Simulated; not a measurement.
# Run report: CH$_{3}$MgOSi (charge +1), single-point calculation

System: CH$_{3}$MgOSi, charge +1.
Method: RKS wB97M-V/def2-TZVPP.

The geometry comes from this level: PBE0-D4/def2-TZVP.

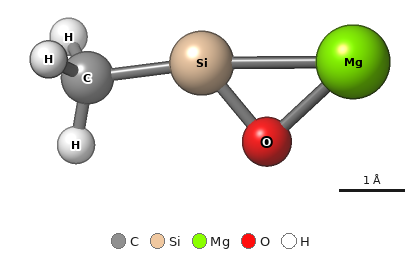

Fig. 1: The structure as given in the input (ball-and-stick view, seen at a tilt). Sticks mark near contacts. Bond lengths as drawn: C–H 1.09 to 1.10 Å, C–Si 1.84 Å, Mg–O 1.88 Å, Mg–Si 2.41 Å and O–Si 1.60 Å.

## Input file
```yaml
crystal:
  periodic: [false, false, false]
  atoms:
    - {symbol: C, position_ang: [-1.091863, 0.860696, 0.610414]}
    - {symbol: Si, position_ang: [0.588187, 0.392434, 0.029238]}
    - {symbol: Mg, position_ang: [2.680117, -0.469960, -0.803183]}
    - {symbol: O, position_ang: [0.890211, -1.028862, -0.629571]}
    - {symbol: H, position_ang: [-1.407493, 1.800824, 0.148036]}
    - {symbol: H, position_ang: [-1.791889, 0.060003, 0.353626]}
    - {symbol: H, position_ang: [-1.080709, 1.011547, 1.694991]}
basis:
  gaussian: {orbitals: def2-TZVPP}
total_charge: 1
hamiltonian: {xc: {name: wB97M-V}}
```

Run as:
```bash
dft run in.yaml --threads 2 --pin off --events-out ev --progress --plain --max-ram 4352MiB
```

## Log
```
Functional definition: wB97M-V
  name "wB97M-V"
  cite "Mardirossian & Head-Gordon, J. Chem. Phys. 144, 214110 (2016) doi:10.1063/1.4952647"
  cite "Becke, J. Chem. Phys. 107, 8554 (1997) doi:10.1063/1.475007"
  cite "Vydrov & Van Voorhis, J. Chem. Phys. 133, 244103 (2010) doi:10.1063/1.3521275"
  # Of w^i u^j: cxij and so on, Table III.
  parameter omega = 0.3/bohr
  parameter cx = 0.15
  parameter cx01 = 1.007
  parameter cx10 = 0.259
  parameter css00 = 0.443
  parameter css04 = -1.437
  parameter css10 = -4.535
  parameter css20 = -3.390
  parameter css43 = 4.278
  parameter cos00 = 1.000
  parameter cos10 = 1.358
  parameter cos20 = 2.924
  parameter cos21 = -8.812
  parameter cos60 = -1.390
  parameter cos61 = 9.142
  parameter b = 6.0
  parameter c = 0.01
  gx(w, u) = 1 - cx + cx01*u + cx10*w
  gss(w, u) = css00 + css04*u^4 + css10*w + css20*w^2 + css43*w^4*u^3
  gos(w, u) = cos00 + cos10*w + (cos20 + cos21*u)*w^2 + (cos60 + cos61*u)*w^6
  exchange = spin_sum(e_x_unif_sr(omega)*gx(b97_w, b97_u_x)) + cx*exact_x_sr(omega) + exact_x_lr(omega)
  correlation = spin_sum(e_c_pw_mod_same_spin*gss(b97_w, b97_u_same))
      + integral(e_c_pw_mod_opposite_spin*gos(b97_w_opposite, b97_u_opposite)) + vv10(b, c)
1087 factors; their error is unknown
256 factors; integrals over basis functions are off by at most 3.2e-5 eV
mean field evaluation 1: about -16429.2139 eV, gradient 1.0e2 eV
mean field evaluation 2: about -16354.1796 eV, gradient 1.8e2 eV
mean field evaluation 4: about -16447.9701 eV, gradient 1.4e1 eV
mean field evaluation 8: about -16448.5317 eV, gradient 1.1e-1 eV
mean field evaluation 16: about -16448.5504 eV, gradient 1.2e-3 eV
mean field -16448.55035956 eV, -604.4730764860 hartree, gradient 8.4e-5 eV, S^2 0.000000; 0 other end points of the search recorded, 0 dependent functions left out
reference -16448.55042059 eV, -604.4730787287 hartree; 21, 21 occupied and 157, 157 virtual orbitals, 1087 factors
Total energy: -16448.55042059 eV, -604.4730787287 hartree
```

## Summary

| quantity | value |
| --- | --- |
| outcome | converged |
| total energy | −16448.5504 eV |
| SCF solution under orbital rotations | stable |
| hardware | 2 threads of Arm Neoverse V1, 23 GiB of memory available, shared host |
| wall time | 11 s (CPU time 20 s) |
| peak memory | 0.4 GiB |
